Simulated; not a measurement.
# Band structure of ZnS

Wurtzite-2H (ZnS) (space group P6₃mc, No. 186), with a = 3.738 Å and c = 6.143 Å. The plot shows bands computed with LDA (a plane-wave cutoff of 420 eV and 9 × 9 × 6 k-points). Dots are the computed points. Zero is the top of the valence band.

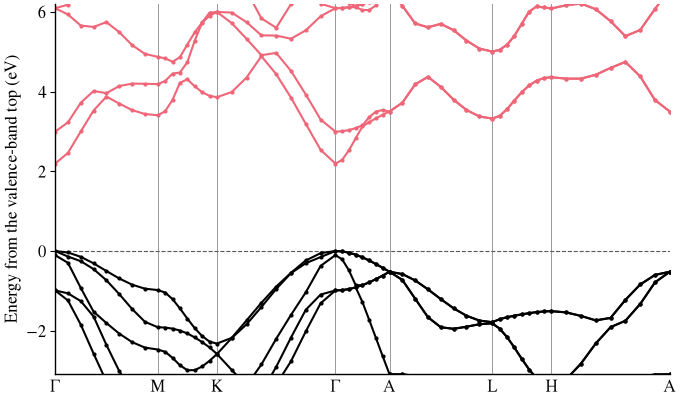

Both band edges lie at Γ on this path. The gap is 2.19 eV and direct on this path, to within 0.01 eV. Gaps from LDA tend to fall short of measured ones, often by a third or more.

```
point  highest filled (eV)  lowest empty (eV)  difference (eV)
    Γ                 0.00               2.19             2.19
    M                −0.98               3.41             4.38
    K                −2.32               3.86             6.18
    A                −0.52               3.50             4.02
    L                −1.79               3.32             5.11
    H                −1.51               4.36             5.87
```

Run times and hardware (LDA, ZnS, 4 atoms, k-mesh 9×9×6, cutoff 420 eV), all on 2 threads of Intel Xeon at 2.60GHz (Ice Lake), shared host:

| run | dense mesh | wall time |
| --- | --- | --- |
| cell relaxation | – | 6.5 s |
| SCF, dense-mesh levels and bands, from a saved state | 18×18×10 | 14 s |
